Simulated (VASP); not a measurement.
# MnS (Alabandite): the relaxed cell at several levels, part 3 of 3

Aim: relax MnS (Alabandite) at several levels and hold each cell against experiment. LASPH is on for some levels and off for others; the table marks which. The start is a cell from a database of measured crystal structures.

VASP 6.6.1, plane waves and PAW; the level of theory is named at each step.

Still holding for the runs below: The cell holds one magnetic atom, so no antiferromagnetic order fits into it. Experiment finds antiferromagnetic order in this phase (below 150 K, arxiv:1108.4537), so this ferromagnetic run describes another state. The k-mesh is coarse for a metal.

So far. Step 3 (Relaxation with LDA): It ends at 13.68 Å³/atom, -23.3 % from the start, with -0.06 GPa left. The conventional cell has a = 4.783 Å. The largest moment is 3.20 μB. That is far more than a functional's usual error. Step 4 (Relaxation with r2SCAN): It ends at 17.70 Å³/atom, -0.7 % from the start, with 0.08 GPa left. The conventional cell has a = 5.212 Å. The largest moment is 4.49 μB.

### 5. Relaxation with PBE + D3(BJ)

This step: PBE with D3(BJ), spin-polarised from a ferromagnetic start (one magnetic atom a cell); plane waves and PAW (Mn_pv, S) (VASP 6.6.1).

A dispersion term adds the long-range attraction that semilocal functionals lack. D3 with Becke-Johnson damping keeps a finite attraction at short range.

Contents of INCAR:

```
SYSTEM = MnS
PREC = Accurate
ENCUT = 520
EDIFF = 1E-06
NELM = 100
ISMEAR = -1
SIGMA = 0.05
LREAL = .FALSE.
ALGO = Normal
GGA = PE
IVDW = 12
NBANDS = 19
ISPIN = 2
MAGMOM = 4 0
LMAXMIX = 4
LORBIT = 11
LWAVE = .FALSE.
LCHARG = .FALSE.
KPAR = 2
IBRION = 2
NSW = 60
ISIF = 3
EDIFFG = -0.01
```

Contents of POSCAR:

```
MnS
1.0
    0.0000000000      2.6122500000      2.6122500000
    2.6122500000      0.0000000000      2.6122500000
    2.6122500000      2.6122500000      0.0000000000
Mn S
1 1
Direct
    0.0000000000      0.0000000000      0.0000000000
    0.5000000000      0.5000000000      0.5000000000
```

Contents of KPOINTS:

```
Automatic mesh
0
Gamma
6 6 6
0 0 0
```

The projector-augmented-wave data sets are Mn_pv and S (PBE family, release 64).

Started as:

```bash
> mpirun -np 2 vasp_std
```

What it wrote:

```text
[... set-up lines as in an earlier step ...]
 entering main loop
       N       E                     dE             d eps       ncg     rms          rms(c)
[... 15 cycles as in an earlier step ...]
   1 F= -.14881692E+02 E0= -.14878826E+02  d E =-.148817E+02  mag=     4.6750
[... from here on, the cycles between the ionic steps are left out ...]
   2 F= -.14977228E+02 E0= -.14974520E+02  d E =-.955358E-01  mag=     4.4348
   3 F= -.14911486E+02 E0= -.14908438E+02  d E =-.297940E-01  mag=     4.6432
   4 F= -.14931358E+02 E0= -.14927903E+02  d E =-.496663E-01  mag=     4.6163
   5 F= -.14982153E+02 E0= -.14978556E+02  d E =-.100461E+00  mag=     4.4776
   6 F= -.14997438E+02 E0= -.14994817E+02  d E =-.115746E+00  mag=     4.4476
   7 F= -.15001194E+02 E0= -.14998668E+02  d E =-.119503E+00  mag=     4.4422
   8 F= -.15000273E+02 E0= -.14997692E+02  d E =-.118581E+00  mag=     4.4391
   9 F= -.15001378E+02 E0= -.14998838E+02  d E =-.119686E+00  mag=     4.4411
[...]
reached required accuracy - stopping structural energy minimisation
```

Run time: 2.4 min. Hardware: 2 MPI ranks of AMD EPYC 7R43, shared host; peak memory 0.3 GiB.

OUTCAR, selected parts (step 5):

```text
 Edisp (eV)   -0.91414

 Edisp (eV)   -0.91232

  Total       0.01366     0.01366     0.01366    -0.00000    -0.00000     0.00000
  in kB       0.69089     0.69089     0.69089    -0.00000    -0.00000     0.00000
  external pressure =        0.69 kB  Pullay stress =        0.00 kB

 POSITION                                       TOTAL-FORCE (eV/Angst)
 -----------------------------------------------------------------------------------
      0.00000      0.00000      0.00000        -0.000000      0.000000     -0.000000
      2.51152      2.51152      2.51152         0.000000     -0.000000      0.000000
 -----------------------------------------------------------------------------------
    total drift:                               -0.000000      0.000000      0.000000

  FREE ENERGIE OF THE ION-ELECTRON SYSTEM (eV)
  ---------------------------------------------------
  free  energy   TOTEN  =       -15.0013778074 eV

  energy  without entropy=      -14.9962991655  energy(sigma->0) =      -14.99883849

 magnetization (x)
# of ion       s       p       d       tot
------------------------------------------
    1        0.053   0.045   3.956   4.055
    2        0.029   0.054   0.000   0.082
--------------------------------------------------
tot          0.082   0.099   3.956   4.137

[... 2 parts as in an earlier step ...]

[... 2 further parts left out ...]
[key lines of the parts left out:]
E-fermi :   7.8702
```

Step by step:

```
step  energy less that of the first step (eV)  largest force (eV/Å)  pressure (GPa)  volume (Å³)
   1                                   0.0000                0.0000           -7.76        35.65
   2                                  -0.0955                0.0000           51.13        31.38
   3                                  -0.0298                0.0000           -6.89        35.00
   4                                  -0.0497                0.0000           -6.15        34.51
   5                                  -0.1005                0.0000           -3.99        32.92
   6                                  -0.1157                0.0000           -2.26        32.14
   7                                  -0.1195                0.0000           -0.79        31.76
   8                                  -0.1186                0.0000            3.86        31.57
   9                                  -0.1197                0.0000            0.07        31.68
```

```
conventional cell, symmetrised  before  after   change
                         a (Å)   5.224  5.023   -3.9 %
                         b (Å)   5.224  5.023   -3.9 %
                         c (Å)   5.224  5.023   -3.9 %
              volume (Å³/atom)   17.83  15.84  -11.1 %
```

The relaxed structure:

```
Mn S
1.0
     0.00000    2.51152    2.51152
     2.51152    0.00000    2.51152
     2.51152    2.51152    0.00000
Mn S
1 1
Direct
  0.00000 0.00000 0.00000
  0.50000 0.50000 0.50000
```

Spin moment in the PAW sphere by atom:

```
atom  spin moment in the PAW sphere (μB)
 Mn1                                4.05
  S2                                0.08
```

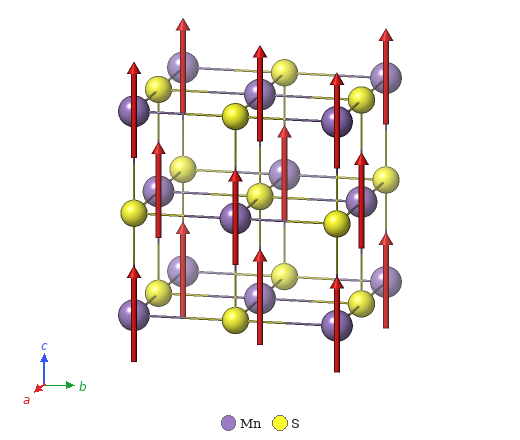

Spin moment in the PAW sphere as arrows, the longest 4.05 μB. Up and down stand for the sign. Arrows give size and sign along the axis of quantisation, drawn up and down the page. Some periodic images of atoms are drawn too.

It ends at 15.84 Å³/atom, -11.1 % from the start, with 0.07 GPa left. The conventional cell has a = 5.023 Å. The largest moment is 4.05 μB. Against plain PBE, the dispersion term moves a by -1.4 %.

### 6. The cells as a table

This step: relaxed cells at several levels; plane waves and PAW (VASP 6.6.1).

No new run; the numbers come from the runs before.

Lengths are those of the conventional cell; cost is the wall time of each run, as given at its step, times its ranks, without the set-up around it; LASPH differs between rows, which moves results and costs too. Results by level, by row:

```
       level  volume (Å³/atom)  change from the start (%)  a (Å)  largest site moment (μB)  cost (core minutes)  LASPH
         PBE             16.53                       -7.2  5.095                     4.102                 1.47    off
         LDA             13.68                      -23.3  4.783                       3.2                  2.6    off
      r2SCAN              17.7                       -0.7  5.212                     4.488                  5.1     on
PBE + D3(BJ)             15.84                      -11.1  5.023                     4.055                 4.84    off
```

### 7. What came out

| Quantity | Value |
| --- | --- |
| volume, PBE | 16.53 Å³/atom |
| volume, LDA | 13.68 Å³/atom |
| volume, r2SCAN | 17.70 Å³/atom |
| volume, PBE + D3(BJ) | 15.84 Å³/atom |

For MnS (Alabandite) the levels give volumes between 13.68 Å³/atom (LDA) and 17.70 Å³/atom (r2SCAN), a spread of 29.4 %, while the cost of the finished runs spans a factor of 3.5. Within 1 % of experiment on every length: r2SCAN. The nearest is r2SCAN. Thermal and zero-point expansion, often some tenths of a per cent in length, bear on this order: with the measured lengths lowered by an assumed 0.4 % the nearest is still r2SCAN. The costs hold the number of ionic steps as well as the price of the functional. Adding D3(BJ) to PBE changes the volume by -4.2 % (a by -1.4 %). Within 0.02 Å all end in space group Fm-3m; the runs can't lower the symmetry of the start. The k-sampling is coarse for a metal, so the Fermi level, moments, pressures and the shape of the cell carry errors. Only the typed magnetic starts were tried, so the magnetic ground state may differ and with it the other results. Only ferromagnetic starts were used, while the crystal orders antiferromagnetically, so what depends on the order belongs to another state. LASPH is on for some levels and off for others, so differences between them are not the functional's alone. The largest site moment differs between levels, from 3.20 μB (LDA) to 4.49 μB (r2SCAN); larger moments and larger volumes go together in magnets, so the two can't be judged apart. Each is a single relaxation on the plane waves of the start cell, so larger changes of volume carry a basis-set error that was not tested here.

Computed beside measured:

| quantity | measured | PBE | LDA | r2SCAN | PBE + D3(BJ) |
| --- | --- | --- | --- | --- | --- |
| lattice constant a (Å) | 5.224 | 5.095 (-2.5 %) | 4.783 (-8.4 %) | 5.212 (-0.2 %) | 5.023 (-3.8 %) |

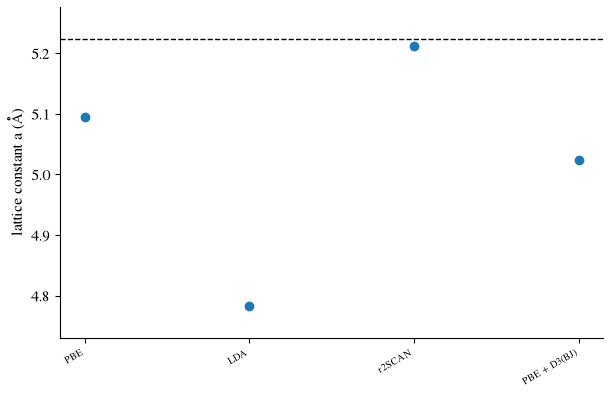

The lattice constant a by level; the dashed line is the measured value.

Measured values from arxiv:2101.01947 (2021).

Verdict: For the lattice constant a, of the levels listed nearest comes r2SCAN (-0.2 %) and farthest LDA (-8.4 %). The runs are ferromagnetic and the sample is antiferromagnetic, so the match is not graded. For lattice constants the calculation has a static lattice, without zero-point motion or thermal expansion.

[Lines on the potential files, build, host, timing and source positions are cut from VASP's logs without a mark.]

[Logs are printed without paths, hosts, clocks, repeated set-up lines and the standing remarks that a program may print on its own settings, such as how far it seeks lower states.]

[Hosts, paths, dates, database ids (printed as entryN), source tags and the programs' standing remarks are cut or masked in the printed files.]

[A measured line is paired with the nearest computed mode of its activity, which favours agreement.]

[In band tables of VASP the shares of atoms and orbitals are scaled to a sum of 1 inside the atoms' spheres.]
